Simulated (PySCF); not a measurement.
# Run report: SiO, single-point calculation

The run: single-point calculation of SiO, SMILES O=[Si]. Method and program: RPA (BP86)/cc-pVTZ, RKS (PySCF 2.14.0).

The geometry comes from this level: PBE0-D4/def2-TZVP.

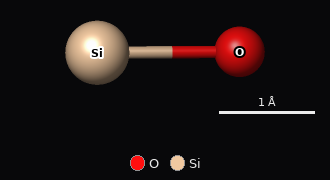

*The input geometry (ball-and-stick view, seen on its broad side).*

### Input file (run.py)
```python
from pyscf import gto, dft
from pyscf.gw.rpa import RPA

system = gto.M(
    atom='O -0.640700 0.231500 -0.324000; Si 0.640700 -0.231500 0.324000',
    max_memory=1860,
    spin=0,
    verbose=4,
    basis='cc-pvtz',
)

mf = dft.RKS(system, xc='bp86')
mf.conv_tol = 1e-10
mf.grids.level = 4
mf.kernel()
if not mf.converged:
    mf = mf.newton().run(mf.mo_coeff, mf.mo_occ)

rpa = RPA(mf, frozen=6)
rpa.kernel()
e_exx = mf.to_hf().energy_tot(mf.make_rdm1())
e_tot = e_exx + rpa.e_corr
print('E = %.10f Eh' % e_tot)
```

Run on 1 thread of Intel Xeon (Sapphire Rapids), 16 GiB of memory available, shared host.

Launched with:
```bash
OMP_NUM_THREADS=1 python run.py
```

### The program's output
```
PySCF version 2.14.0

[INPUT] num. atoms = 2
[INPUT] num. electrons = 22
[INPUT] charge = 0
[INPUT] spin (= nelec alpha-beta = 2S) = 0
[INPUT] symmetry False subgroup None
[INPUT] Mole.unit = angstrom
[INPUT] Symbol           X                Y                Z      unit          X                Y                Z       unit  Magmom
[INPUT]  1 O     -0.640700000000   0.231500000000  -0.324000000000 AA   -1.210747528009   0.437471597837  -0.612271264359 Bohr   0.0
[INPUT]  2 Si     0.640700000000  -0.231500000000   0.324000000000 AA    1.210747528009  -0.437471597837   0.612271264359 Bohr   0.0

nuclear repulsion = 39.2833323697854
number of shells = 18
number of NR pGTOs = 101
number of NR cGTOs = 64
basis = cc-pvtz
ecp = {}

******** <class 'pyscf.dft.rks.RKS'> ********
method = RKS
initial guess = minao
damping factor = 0
level_shift factor = 0
DIIS = <class 'pyscf.scf.diis.CDIIS'>
diis_start_cycle = 1
diis_space = 8
diis_damp = 0
SCF conv_tol = 1e-10
SCF conv_tol_grad = None
SCF max_cycles = 50
direct_scf = True
direct_scf_tol = 1e-13
XC library pyscf.dft.libxc version 7.0.0
    S. Lehtola, C. Steigemann, M. J.T. Oliveira, and M. A.L. Marques.,  SoftwareX 7, 1–5 (2018)
XC functionals = bp86
    A. D. Becke.,  Phys. Rev. A 38, 3098 (1988)
    J. P. Perdew.,  Phys. Rev. B 33, 8822 (1986)
radial grids:
    Treutler-Ahlrichs [JCP 102, 346 (1995); DOI:10.1063/1.469408] (M4) radial grids

becke partition: Becke, JCP 88, 2547 (1988); DOI:10.1063/1.454033
pruning grids: <function nwchem_prune>
grids dens level: 4
symmetrized grids: False
atomic radii adjust function: <function treutler_atomic_radii_adjust>
small_rho_cutoff = 0
Set gradient conv threshold to 1e-05
Initial guess from minao.
tot grids = 57184
init E= -364.833657797734
  HOMO = -0.303552342923822  LUMO = -0.108515887526931  gap/eV = 5.30721
cycle= 1 E= -364.502309954923  delta_E= 0.331  |g|= 1.16  |ddm|= 1.25
  HOMO = -0.0497098299296699  LUMO = 0.056884527676915  gap/eV = 2.90058
cycle= 2 E= -358.964319363377  delta_E= 5.54  |g|= 3.67  |ddm|= 2.57
  HOMO = -0.263132772224598  LUMO = -0.0866589201965616  gap/eV = 4.80210
cycle= 3 E= -364.768759097319  delta_E= -5.8  |g|= 0.212  |ddm|= 2.38
  HOMO = -0.275273391672021  LUMO = -0.108701496646442  gap/eV = 4.53265
cycle= 4 E= -364.780988965622  delta_E= -0.0122  |g|= 0.184  |ddm|= 0.372
  HOMO = -0.271140912244126  LUMO = -0.102290658502566  gap/eV = 4.59465
cycle= 5 E= -364.78990660685  delta_E= -0.00892  |g|= 0.0789  |ddm|= 0.099
  HOMO = -0.274669008864265  LUMO = -0.103798523287703  gap/eV = 4.64962
cycle= 6 E= -364.79101677274  delta_E= -0.00111  |g|= 0.034  |ddm|= 0.0224
  HOMO = -0.27492000230483  LUMO = -0.103292286315863  gap/eV = 4.67023
cycle= 7 E= -364.79126859549  delta_E= -0.000252  |g|= 0.00663  |ddm|= 0.0141
  HOMO = -0.275063744628504  LUMO = -0.103299114755901  gap/eV = 4.67395
cycle= 8 E= -364.791278083946  delta_E= -9.49e-06  |g|= 0.000552  |ddm|= 0.00292
  HOMO = -0.275089470882884  LUMO = -0.103304763757259  gap/eV = 4.67450
cycle= 9 E= -364.79127814388  delta_E= -5.99e-08  |g|= 7.36e-05  |ddm|= 0.000288
  HOMO = -0.275098681606883  LUMO = -0.103314363242989  gap/eV = 4.67449
cycle= 10 E= -364.791278145176  delta_E= -1.3e-09  |g|= 1.56e-05  |ddm|= 5.73e-05
  HOMO = -0.275097273611621  LUMO = -0.103313434220963  gap/eV = 4.67448
cycle= 11 E= -364.791278145223  delta_E= -4.76e-11  |g|= 2.09e-07  |ddm|= 7.8e-06
  HOMO = -0.275097348235711  LUMO = -0.103313493064996  gap/eV = 4.67448
```

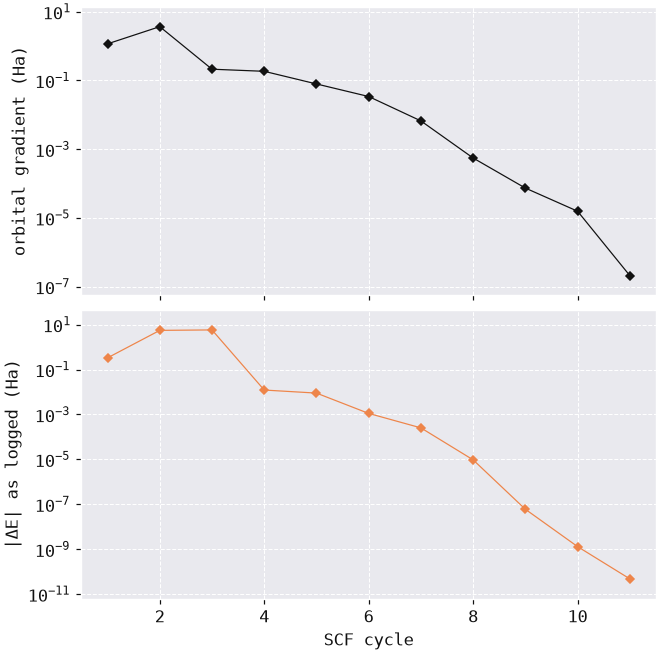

*Convergence of the self-consistent field: orbital gradient and size of the energy change against the SCF cycle.*

The residual comes down, with one marked jump up, by a factor of about 3, at step 2.

```
Extra cycle  E= -364.791278145224  delta_E= -1.02e-12  |g|= 6.64e-07  |ddm|= 4.77e-07
converged SCF energy = -364.791278145224

******** <class 'pyscf.gw.rpa.RPA'> ********
method = RPA
nocc = 5  nmo = 58
frozen orbitals = 6
mem_avail = 1681.25  mem_blk = 0.03  auxlen = 203

******** <class 'pyscf.df.df.DF'> ********
auxbasis = auxmol.basis = {'Si': 'cc-pvtz-ri', 'O': 'cc-pvtz-ri'}
Lowest orbital energy difference:  1.7178e-01
E(RPA) = -364.333725373176  E_corr = -0.522501113696359  E_hf = -363.81122425948
E = -364.3365992019 Eh
```

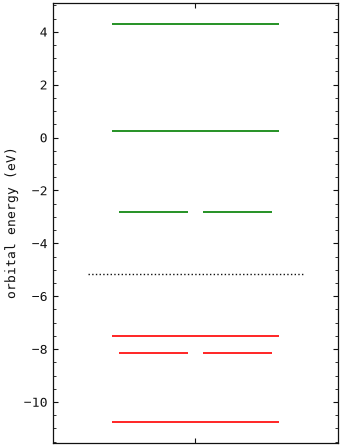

*Orbital energies near the frontier (SCF reference); the dotted line parts filled from empty levels, and levels within 0.02 eV of each other stand side by side.*

Highest filled −7.49 eV, lowest empty −2.81 eV, 4.68 eV apart.

### Results in brief

| quantity | value |
| --- | --- |
| outcome | converged |
| total energy | −364.336599 hartree |
| SCF energy | −364.791278 hartree |
| correlation energy | −0.522501 hartree |
| basis functions | 64 |
| HOMO of the SCF reference | −7.49 eV |
| LUMO of the SCF reference | −2.81 eV |
| wall time | 3.3 s |
| peak memory | 0.27 GiB |
